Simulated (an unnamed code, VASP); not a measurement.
## BPO4 in two plane-wave programs

One calculation is typed for both programs; each brings its own data sets and cutoff. How far apart do they land?

Method: plane waves, with VASP 6.6.1 beside it; relaxation of cell and atoms at PBEsol with D3(BJ) and relaxation of cell and atoms at r2SCAN, in the unnamed code.

The database entry behind the starting cell is an old determination (1934), so it need not match the best structure at ambient conditions.

### 1. Starting point

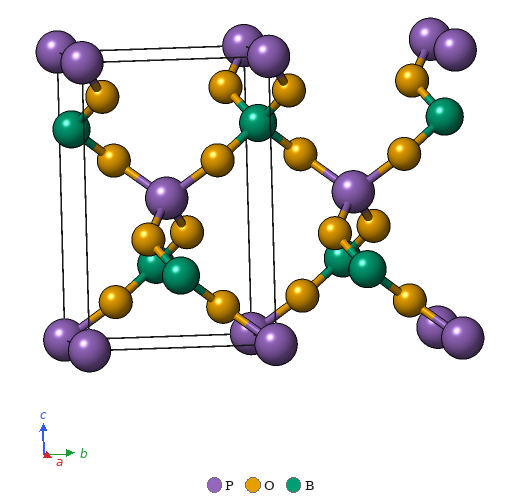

Start, viewed slightly off an axis; phosphorus purple, oxygen orange, boron teal. 1×2×1 cells are drawn. This picture shows the conventional cell, with its axes. Bonds to atoms that aren't drawn are left out. Some periodic images of atoms are drawn too.

Structure file:

```xyz
6
Lattice="-2.1660 2.1660 3.3200 2.1660 -2.1660 3.3200 2.1660 2.1660 -3.3200" Properties=species:S:1:pos:R:3 pbc="T T T"
P     0.0000    0.0000    0.0000
O     3.2057    0.5978   -0.8698
O     1.5682    1.0397    4.1898
O    -1.0397    1.5682    2.4502
O     0.5978    1.1263    0.8698
B     0.0000    2.1660    1.6600
```

### 2. VASP: relaxation of cell and atoms, PBEsol with D3(BJ)

The relaxed volume is the usual yardstick between codes: its relative difference is about their pressure difference at one cell divided by the bulk modulus.

Lines of VASP's logs that name or quote its potential files are left out.

Input file INCAR:

```
SYSTEM = BPO4
PREC = Accurate
ENCUT = 520
EDIFF = 1E-07
NELM = 100
ISMEAR = 0
SIGMA = 0.03
LREAL = .FALSE.
ALGO = Normal
GGA = PS
IVDW = 12
NBANDS = 22
LORBIT = 11
LWAVE = .FALSE.
LCHARG = .FALSE.
KPAR = 4
IBRION = 2
NSW = 50
ISIF = 3
EDIFFG = -0.002
```

Input file POSCAR:

```
BPO4
1.0
   -2.1660000000      2.1660000000      3.3200000000
    2.1660000000     -2.1660000000      3.3200000000
    2.1660000000      2.1660000000     -3.3200000000
P O B
1 4 1
Direct
    0.0000000000      0.0000000000      0.0000000000
    0.0070000000      0.6090000000      0.8780000000
    0.8710000000      0.9930000000      0.6020000000
    0.7310000000      0.1290000000      0.1220000000
    0.3910000000      0.2690000000      0.3980000000
    0.7500000000      0.2500000000      0.5000000000
```

Input file KPOINTS:

```
Automatic mesh
0
Gamma
8 8 8
0 0 0
```

Potentials, in the order of the species: P, O and B (PBE family, release 64).

Command:

```console
> mpirun -np 4 vasp_std
```

Numbers of over 12 decimals in the logs are rounded to 6 here.

What it wrote:

```text
[banner, memory and clock lines left out]
running    4 mpi-ranks, on    1 nodes
 distrk:  each k-point on    1 cores,    4 groups
 distr:  one band on    1 cores,    1 groups

 POSCAR found type information on POSCAR P O B
 POSCAR found :  3 types and       6 ions
|                                                                             |
|               ----> ADVICE to this user running VASP <----                  |
|                                                                             |
|     You enforced a specific xc type in the INCAR file but a different       |
|     [... a line on the potential file left out ...]
|     I HOPE YOU KNOW WHAT YOU ARE DOING!                                     |
|                                                                             |

 LDA part: xc-table for (Slater+PW92), standard interpolation
 POSCAR, INCAR and KPOINTS ok, starting setup
 FFT: planning ... GRIDC
 FFT: planning ... GRID_SOFT
 FFT: planning ... GRID
 WAVECAR not read
 entering main loop
       N       E                     dE             d eps       ncg     rms          rms(c)
DAV:   1     0.180300636211E+03    0.18030E+03   -0.17587E+04  3440   0.136E+03
DAV:   2    -0.427479595219E+02   -0.22305E+03   -0.21470E+03  4634   0.317E+02
DAV:   3    -0.522166746906E+02   -0.94687E+01   -0.94337E+01  4368   0.682E+01
DAV:   4    -0.523061957498E+02   -0.89521E-01   -0.89481E-01  4194   0.744E+00
DAV:   5    -0.523074528356E+02   -0.12571E-02   -0.12570E-02  4350   0.868E-01    0.227E+01
DAV:   6    -0.478357078220E+02    0.44717E+01   -0.14253E+01  4200   0.265E+01    0.108E+01
DAV:   7    -0.478005199609E+02    0.35188E-01   -0.61653E-01  4362   0.532E+00    0.383E+00
DAV:   8    -0.477828611434E+02    0.17659E-01   -0.33109E-02  4254   0.155E+00    0.948E-01
DAV:   9    -0.477836137502E+02   -0.75261E-03   -0.65341E-03  4278   0.645E-01    0.206E-01
DAV:  10    -0.477840587853E+02   -0.44504E-03   -0.36418E-04  4260   0.135E-01    0.119E-01
DAV:  11    -0.477841512241E+02   -0.92439E-04   -0.58216E-05  4290   0.602E-02    0.205E-02
DAV:  12    -0.477841629268E+02   -0.11703E-04   -0.13473E-05  4080   0.263E-02    0.728E-03
DAV:  13    -0.477841636339E+02   -0.70710E-06   -0.76313E-07  4338   0.666E-03    0.494E-03
DAV:  14    -0.477841637457E+02   -0.11182E-06   -0.21573E-07  3114   0.345E-03    0.765E-04
DAV:  15    -0.477841637373E+02    0.83865E-08   -0.14933E-08  3042   0.100E-03
   1 F= -.48354042E+02 E0= -.48354042E+02  d E =-.483540E+02
[... from here on, the cycles between the ionic steps are left out ...]
   2 F= -.48152575E+02 E0= -.48152575E+02  d E =0.201467E+00
  17 F= -.48426095E+02 E0= -.48426095E+02  d E =-.682011E-04
  18 F= -.48426105E+02 E0= -.48426105E+02  d E =-.781323E-04
  19 F= -.48426145E+02 E0= -.48426145E+02  d E =-.391411E-04
  20 F= -.48426151E+02 E0= -.48426151E+02  d E =-.460060E-04
  21 F= -.48426176E+02 E0= -.48426176E+02  d E =-.250795E-04
  22 F= -.48426193E+02 E0= -.48426193E+02  d E =-.418097E-04
  23 F= -.48426195E+02 E0= -.48426195E+02  d E =-.174954E-05
  24 F= -.48426196E+02 E0= -.48426196E+02  d E =-.275950E-05
  25 F= -.48426198E+02 E0= -.48426198E+02  d E =-.219158E-05
  26 F= -.48426199E+02 E0= -.48426199E+02  d E =-.304368E-05
  27 F= -.48426200E+02 E0= -.48426200E+02  d E =-.104629E-05
 ZBRENT: can't locate minimum, use default step
 trial-energy change:   -0.000001  1 .order   -0.000001   -0.000001   -0.000001
 step:   0.7182(harm=  1.0240)  dis= 0.00036  next Energy=   -48.426202 (dE=-0.350E-05)
 bond charge predicted
       N       E                     dE             d eps       ncg     rms          rms(c)
DAV:   1    -0.478570421652E+02   -0.66294E-04   -0.17343E-03  3432   0.323E-01    0.173E-02
DAV:   2    -0.478570407377E+02    0.14275E-05   -0.40456E-05  4368   0.472E-02    0.633E-03
DAV:   3    -0.478570400851E+02    0.65260E-06   -0.11325E-06  4344   0.885E-03    0.266E-03
DAV:   4    -0.478570398957E+02    0.18941E-06   -0.36913E-07  4356   0.499E-03    0.868E-04
DAV:   5    -0.478570398658E+02    0.29925E-07   -0.36461E-08  2424   0.151E-03
  28 F= -.48426201E+02 E0= -.48426201E+02  d E =-.242653E-05
 curvature:  -1.73 expect dE=-0.140E-05 dE for cont linesearch -0.210E-09
 trial: gam=-0.13549 g(F)=  0.199E-06 g(S)=  0.608E-06 ort = 0.569E-07 (trialstep = 0.287E+00)
 search vector abs. value=  0.128E-05
 reached required accuracy - stopping structural energy minimisation
```

From OUTCAR (step 2):

```text
ion  position               nearest neighbor table
   1  0.000  0.000  0.000-   2 1.54   4 1.54   5 1.54   3 1.54
   2  0.007  0.609  0.878-   6 1.44   1 1.54
   3  0.871  0.993  0.602-   6 1.44   1 1.54
   4  0.731  0.129  0.122-   6 1.44   1 1.54
   5  0.391  0.269  0.398-   6 1.44   1 1.54
   6  0.750  0.250  0.500-   3 1.44   2 1.44   4 1.44   5 1.44

  LATTYP: Found a body centered tetragonal cell.
 ALAT       =     4.3320000000
 C/A-ratio  =     1.5327793167

 Subroutine GETGRP returns: Found  4 space group operations
 (whereof  4 operations were pure point group operations)

The static configuration has the point symmetry S_4 .

 Found     78 irreducible k-points:

   k-points           NKPTS =     78   k-points in BZ     NKDIM =     78   number of bands    NBANDS=     22

   dimension x,y,z NGX =    36 NGY =   36 NGZ =   36
   dimension x,y,z NGXF=    72 NGYF=   72 NGZF=   72

   ENCUT  =  520.0 eV  38.22 Ry    6.18 a.u.   8.40  8.40  8.40*2*pi/ulx,y,z

   NELECT =      32.0000    total number of electrons

 k-points in reciprocal lattice and weights: Automatic mesh
   0.00000000  0.00000000  0.00000000       0.002
   0.12500000  0.00000000 -0.00000000       0.016
   0.25000000  0.00000000 -0.00000000       0.016
   0.37500000  0.00000000 -0.00000000       0.016
   0.50000000  0.00000000 -0.00000000       0.008
   0.12500000  0.12500000 -0.00000000       0.016
   0.25000000  0.12500000 -0.00000000       0.016
  -0.12500000 -0.25000000  0.00000000       0.016
   0.37500000  0.12500000 -0.00000000       0.016
[...]
-0.37500000 -0.37500000  0.37500000       0.004
   0.50000000  0.50000000  0.50000000       0.002

 Edisp (eV)   -0.56922

 average (electrostatic) potential at core
       1 -87.7183       2 -72.8409       3 -72.8409       4 -72.8409       5 -72.8409
       6 -30.8795

 E-fermi :   0.9194

 k-point     1 :       0.0000    0.0000    0.0000
  band No.  band energies     occupation
    ...
     12      -0.4344      2.00000
     13      -0.4344      2.00000
     14      -0.2975      2.00000
     15       0.4913      2.00000
     16       0.4913      2.00000
     17       8.1386      0.00000
     18       9.1080      0.00000
     19      11.4572      0.00000
     20      11.4572      0.00000
     21      12.8713      0.00000
    ...

 k-point     2 :       0.1250    0.0000   -0.0000
  band No.  band energies     occupation
    ...
     12      -0.6542      2.00000
     13      -0.4384      2.00000
     14      -0.3545      2.00000
     15       0.4624      2.00000
     16       0.5383      2.00000
     17       8.4265      0.00000
     18       9.2930      0.00000
     19      11.2457      0.00000
     20      11.4099      0.00000
     21      12.7988      0.00000
    ...

 k-point     3 :       0.2500    0.0000   -0.0000
  band No.  band energies     occupation
    ...
     12      -0.8705      2.00000
     13      -0.4590      2.00000
     14      -0.2868      2.00000
     15       0.3883      2.00000
     16       0.6481      2.00000
     17       9.0562      0.00000
     18       9.7808      0.00000
     19      10.8384      0.00000
     20      11.3455      0.00000
     21      12.6954      0.00000
    ...

 Edisp (eV)   -0.56916

  Total      -0.00201    -0.00201    -0.00821    -0.00000     0.00000     0.00000
  in kB      -0.05167    -0.05167    -0.21096    -0.00000     0.00000     0.00000
  external pressure =       -0.10 kB  Pullay stress =        0.00 kB

  energy-cutoff  :      520.00
  volume of cell :       62.39
      direct lattice vectors                 reciprocal lattice vectors
    -2.163955700  2.163955693  3.330768234    -0.000000000  0.231058335  0.150115518
     2.163955700 -2.163955693  3.330768234     0.231058335  0.000000000  0.150115518
     2.163955693  2.163955700 -3.330768234     0.231058335  0.231058335  0.000000000

 POSITION                                       TOTAL-FORCE (eV/Angst)
 -----------------------------------------------------------------------------------
     -0.00000      0.00000      0.00000        -0.000000      0.000000     -0.000000
      3.20521      0.62133     -0.84577        -0.000406     -0.000921      0.000140
      1.54263      1.04126      4.17654         0.000921     -0.000406     -0.000140
     -1.04126      1.54263      2.48500         0.000406      0.000921      0.000140
      0.62133      1.12270      0.84577        -0.000921      0.000406     -0.000140
     -0.00000      2.16396      1.66538        -0.000000      0.000000      0.000000
 -----------------------------------------------------------------------------------
    total drift:                               -0.000000     -0.000001     -0.000000

  FREE ENERGIE OF THE ION-ELECTRON SYSTEM (eV)
  ---------------------------------------------------
  free  energy   TOTEN  =       -48.4262014113 eV

  energy  without entropy=      -48.4262014113  energy(sigma->0) =      -48.42620141

 reached required accuracy - stopping structural energy minimisation

 total charge
# of ion       s       p       d       tot
------------------------------------------
    1        0.904   1.516   0.000   2.421
    2        1.555   3.680   0.000   5.234
    3        1.555   3.680   0.000   5.234
    4        1.555   3.680   0.000   5.234
    5        1.555   3.680   0.000   5.234
    6        0.651   1.326   0.000   1.977
--------------------------------------------------
tot          7.774  17.561   0.000  25.335

[... 3 further parts left out ...]
```

### 3. The unnamed code: relaxation of cell and atoms, PBEsol with D3(BJ)

The unnamed code runs on its default PAW (the set named soft_2) files.

The same cell, functional, mesh and smearing now go to the unnamed code, which takes its cutoff from its data sets.

Input file input.yaml:

```yaml
crystal:
  lattice:
    - [-2.166, 2.166, 3.32]
    - [2.166, -2.166, 3.32]
    - [2.166, 2.166, -3.32]
  atoms:
    - { symbol: P, position: [0.0, 0.0, 0.0] }
    - { symbol: O, position: [0.007, 0.609, 0.878] }
    - { symbol: O, position: [0.871, 0.993, 0.602] }
    - { symbol: O, position: [0.731, 0.129, 0.122] }
    - { symbol: O, position: [0.391, 0.269, 0.398] }
    - { symbol: B, position: [0.75, 0.25, 0.5] }
hamiltonian:
  xc: pbesol
  pseudopotentials: { kind: paw }
  dispersion: d3bj
kpoints:
  mp_grid: { grid: [8, 8, 8] }
scf:
  occupations: { method: gaussian, width: 0.03 }
relax:
  f_tol: 0.01
  max_steps: 60
  cell: { stress_tol: 0.05 }
output:
  forces: true
  stress: true
```

Command:

```console
> dft run input.yaml --threads 4 --pin off --max-ram 9216MiB --backend cpu --events-out ev --progress --plain --runs-dir out
```

What it wrote:

```text
Engine: dft, aarch64-unknown-linux-gnu
Pseudopotentials: kind: paw
Pseudopotential: P, paw, valence charge 5, recommended cutoff 420 eV (normal), P.paw
Pseudopotential: O, paw, valence charge 6, recommended cutoff 420 eV (normal), O.paw
Pseudopotential: B, paw, valence charge 3, recommended cutoff 420 eV (normal), B.paw
Functional definition: PBEsol
  exchange = pbesol_x
  correlation = pbesol_c
Crystal: 6 atoms, lattice volume = 62.304 Å³
Basis set: ecut = 420 eV, 1227 PW (Γ), exchange–correlation on 64×64×64 points (8 copies of the dense FFT grid, shifted against one another)
Bands: 22, of which v1, the nominal top of the filled ones, is band 16 counted from 1 (15 counted from 0)
Symmetry: 4 space group operations
Space group: I-4 (ITA 82), of the structure as read, at distance tolerance 4.0e-5 Å
k-points: 78 of 512 (time reversal used)
Non-local potential: P, projectors of the file, l = 0: 2, l = 1: 2, l = 2: 2
Non-local potential: O, projectors of the file, l = 0: 2, l = 1: 2, l = 2: 1
Non-local potential: B, projectors of the file, l = 0: 2, l = 1: 2, l = 2: 1
PAW form: soft (Blöchl's): semilocal exchange-correlation on the pseudo side does not see the compensation charge
PAW frozen core: P, regenerated for the run's functional, and the local potential with it (the file was generated under x = pbe(κ = 0.804, μ = 0.219515), c = pbe(β = 0.066725))
PAW frozen core: O, regenerated for the run's functional, and the local potential with it (the file was generated under x = pbe(κ = 0.804, μ = 0.219515), c = pbe(β = 0.066725))
PAW frozen core: B, regenerated for the run's functional, and the local potential with it (the file was generated under x = pbe(κ = 0.804, μ = 0.219515), c = pbe(β = 0.066725))
PAW one-centre angular grid: P, 110 points (default); XC on 64 Gauss nodes
PAW one-centre angular grid: O, 110 points (default); XC on 64 Gauss nodes
PAW one-centre angular grid: B, 110 points (default); XC on 64 Gauss nodes
Initial density: superposition of atomic densities (neutral atoms: chi_scale 0, normalization atom), corrected by the library's trained network
Initial wavefunctions: pseudopotential atomic-orbital guess
Functional: x = pbesol(κ = 0.804, μ = 0.123457), c = pbesol(β = 0.046)
SCF iter   1: F=—  HF=-3140.671026 eV  |F-HF|=—  |Δ(HF+E_count)|=         —  Δρ=1.14e-2  dr2=5.59e-2  ethr=1.77e-3  ⟨swp⟩=7.3  Hψ=11032  notcnv=0
preconditioner: auto → none  [insulator: Δε(μ)=7.291 eV  Ē_g=17.972 eV  σ=0.030 eV  W_gap=1.00  n_scr=14 (ndim 8)  ℏωp=26.6 eV  f_vac=0.129  D(μ)=0.00/eV (n_scr^D=0)  ε∞_Penn≈3.2]
SCF iter   2: F=—  HF=-3140.657068 eV  |F-HF|=—  |Δ(HF+E_count)|=   1.40e-2  Δρ=3.65e-3  dr2=4.79e-3  ethr=1.75e-4  ⟨swp⟩=3.2  Hψ=4064  notcnv=0  defer=136
SCF iter   3: F=—  HF=-3140.655771 eV  |F-HF|=—  |Δ(HF+E_count)|=   1.30e-3  Δρ=9.52e-4  dr2=1.96e-4  ethr=1.50e-5  ⟨swp⟩=2.1  Hψ=2948  notcnv=0  defer=136
SCF iter   4: F=—  HF=-3140.655958 eV  |F-HF|=—  |Δ(HF+E_count)|=   1.87e-4  Δρ=2.26e-4  dr2=4.33e-5  ethr=6.13e-7  ⟨swp⟩=2.2  Hψ=2833  notcnv=0  defer=136
SCF iter   5: F=—  HF=-3140.655955 eV  |F-HF|=—  |Δ(HF+E_count)|=   3.01e-6  Δρ=6.72e-5  dr2=1.29e-6  ethr=1.35e-7  ⟨swp⟩=2.1  Hψ=2465  notcnv=0  defer=136
SCF iter   6: F=-3140.655956 eV  HF=-3140.655956 eV  |F-HF|=9.28e-8  |Δ(HF+E_count)|=   6.64e-7  Δρ=1.45e-5  dr2=4.19e-8  ethr=3.13e-10  ⟨swp⟩=6.0  Hψ=7010  notcnv=0
SCF 1 converged in 6 iterations: F = -3140.655956 eV  dr2 = 4.19e-8
  greatest PAW one-centre occupation: 0.865 electrons in one spin orbital (limit 2), on the O atom at site 3 (counted from 0), in its partial waves of l = 0
relax step   1: F+E_penalty+E_count = -3140.65595607 eV  Δ(F+E_penalty+E_count) = +0.000e0 eV  max|allowed force component| = 9.622e-1 eV/Å  Δτ_max = 0.0000 Å  P = +2.886 GPa  Ω = 62.304 Å³  (6 SCF iters, dr2 threshold 1.00e-7 eV, accepted)
[... from here on, the SCF cycles and remarks between the steps are left out ...]
relax step   2: F+E_penalty+E_count = -3140.70314263 eV  Δ(F+E_penalty+E_count) = -4.719e-2 eV  max|allowed force component| = 4.715e-1 eV/Å  Δτ_max = 0.0119 Å  P = +0.820 GPa  Ω = 62.847 Å³  energy of the carried Pulay correction = -2.779e-3 eV  (5 SCF iters, dr2 threshold 6.00e-7 eV, accepted)
relax step   3: F+E_penalty+E_count = -3140.71775536 eV  Δ(F+E_penalty+E_count) = -1.461e-2 eV  max|allowed force component| = 7.964e-2 eV/Å  Δτ_max = 0.0128 Å  P = -0.049 GPa  Ω = 62.927 Å³  energy of the carried Pulay correction = -3.183e-3 eV  (5 SCF iters, dr2 threshold 6.00e-7 eV, accepted)
relax step   4: F+E_penalty+E_count = -3140.72118523 eV  Δ(F+E_penalty+E_count) = -3.430e-3 eV  max|allowed force component| = 9.844e-2 eV/Å  Δτ_max = 0.0064 Å  P = -0.047 GPa  Ω = 62.724 Å³  energy of the carried Pulay correction = -2.152e-3 eV  (4 SCF iters, dr2 threshold 6.00e-7 eV, accepted)
relax step   5: F+E_penalty+E_count = -3140.72726824 eV  Δ(F+E_penalty+E_count) = -6.083e-3 eV  max|allowed force component| = 5.687e-3 eV/Å  Δτ_max = 0.0155 Å  P = +0.110 GPa  Ω = 62.054 Å³  energy of the carried Pulay correction = +1.283e-3 eV  (5 SCF iters, dr2 threshold 6.00e-7 eV, accepted)
relax step   6: F+E_penalty+E_count = -3140.72688268 eV  Δ(F+E_penalty+E_count) = +3.856e-4 eV  max|allowed force component| = 9.959e-4 eV/Å  Δτ_max = 0.0015 Å  P = +0.024 GPa  Ω = 62.138 Å³  energy of the carried Pulay correction = +8.531e-4 eV  (4 SCF iters, dr2 threshold 4.93e-8 eV, accepted)
relax step   7: F+E_penalty+E_count = -3140.72673259 eV  Δ(F+E_penalty+E_count) = +1.501e-4 eV  max|allowed force component| = 6.446e-4 eV/Å  Δτ_max = 0.0007 Å  P = +0.008 GPa  Ω = 62.170 Å³  energy of the carried Pulay correction = +6.866e-4 eV  (4 SCF iters, dr2 threshold 7.96e-9 eV, accepted)
relax step   8: F+E_penalty+E_count = -3140.72603796 eV  Δ(F+E_penalty+E_count) = +6.946e-4 eV  max|allowed force component| = 6.117e-4 eV/Å  Δτ_max = 0.0000 Å  P = -0.001 GPa  Ω = 62.170 Å³  stress off target by 2.43e-2 GPa  SCF on the basis re-selected at this cell (its energy is not comparable with the rows above)  (4 SCF iters)
basis re-selected at this cell: Δ(F+E_penalty+E_count) = +6.946e-4 eV, ΔP = -0.009 GPa vs the last step (what re-selecting the basis moved, of the pressure what is left beyond the Pulay correction that the steps carried, after the strain that the cell walked since its last selection, with what the two solves' SCF thresholds leave and, on support functions, any second-order correction that the steps lacked; it is no m [...]
SCF converged after 4 iterations
Free energy (F): -3140.726038 eV
Harris-Foulkes:  -3140.726038 eV  (|F-HF|=1.35e-9)
Internal energy: -3140.726038 eV  (E = F + TS)
E sigma→0 (E₀):  -3140.726038 eV
Fermi energy:    6.669842 eV
--- Per-component energies (eV) ---
  E_band       = -139.277349
  E_kinetic    = 838.186951
  E_local      = -1949.543022  (includes V_loc(G=0)·N_el)
  E_nonlocal   = 235.753089
  E_hartree    = 684.246265
  E_xc         = -385.961558
  E_vxc        = -474.753769  (∫ρ·V_xc dr)
  E_paw        = -1242.468047  (= ΣΔE_a)
  E_vpaw       = -157.423362  (= ΣTr[D̂ρ^β])
  E_aug_tail   = 0.010118  (compensation charges beyond the density's cutoff)
  E_ewald      = -1320.580419
  E_disp       = -0.571373  (pairwise vdW)
  E_core_change = 0.201959  (= ΣΔE_core)
  E_smearing   = -0.000000  (= −TS)
  E_closure    = -0.000000  (closes the sum)
  Σ components = -3140.726038   (vs F -3140.726038, Δ=0.00e0)
--- Forces (eV/Å), atoms counted from 1 ---
  atom   1  P      0.00000000    -0.00000000    -0.00000000
  atom   2  O      0.00024868     0.00061165    -0.00025633
  atom   3  O     -0.00061165     0.00024868     0.00025633
  atom   4  O     -0.00024868    -0.00061165    -0.00025633
  atom   5  O      0.00061165    -0.00024868     0.00025633
  atom   6  B     -0.00000000     0.00000000     0.00000000
  max |Σ_I F_I| component: 9.71e-17 eV/Å
--- Stress (GPa, compression-positive) ---
       -0.012935       0.000014       0.000000
       -0.000014      -0.012935       0.000000
        0.000000       0.000000       0.024276
  P = ⅓ Tr σ = -0.0005 GPa (-0.005 kbar)
--- Relaxed structure (7 steps of the walk, 7 accepted, 1 SCFs on fresh bases) ---
  F+E_penalty+E_count = -3140.72603796 eV   max|allowed force component| = 6.117e-4 eV/Å   (the final SCF, on the basis selected at the relaxed cell)
  cell:  # Å, volume = 62.1703 Å³
    - [-2.161749, 2.161749, 3.325923]
    - [2.161749, -2.161749, 3.325923]
    - [2.161749, 2.161749, -3.325923]
  atoms:
    - { symbol: P, position: [-1.2560488420156644e-19, 0, 0] }
    - { symbol: O, position: [0.017759, 0.613319, 0.885081] }
    - { symbol: O, position: [0.867322, 0.982241, 0.595560] }
    - { symbol: O, position: [0.728238, 0.132678, 0.114919] }
    - { symbol: O, position: [0.386681, 0.271762, 0.404440] }
    - { symbol: B, position: [0.75, 0.250000, 0.500000] }
```

It took 31 s on 4 threads of Arm Neoverse N1, shared host; peak memory 0.43 GiB; 2 min of CPU time.

(Part 1 of 2 ends here.)

[Lines on the potential files, build, host, timing and source positions are cut from VASP's logs without a mark.]

[Logs are printed without paths, hosts, clocks, repeated set-up lines and the standing remarks that a program may print on its own settings, such as how far it seeks lower states.]

[Hosts, paths, dates, database ids (printed as entryN), source tags and the programs' standing remarks are cut or masked in the printed files.]
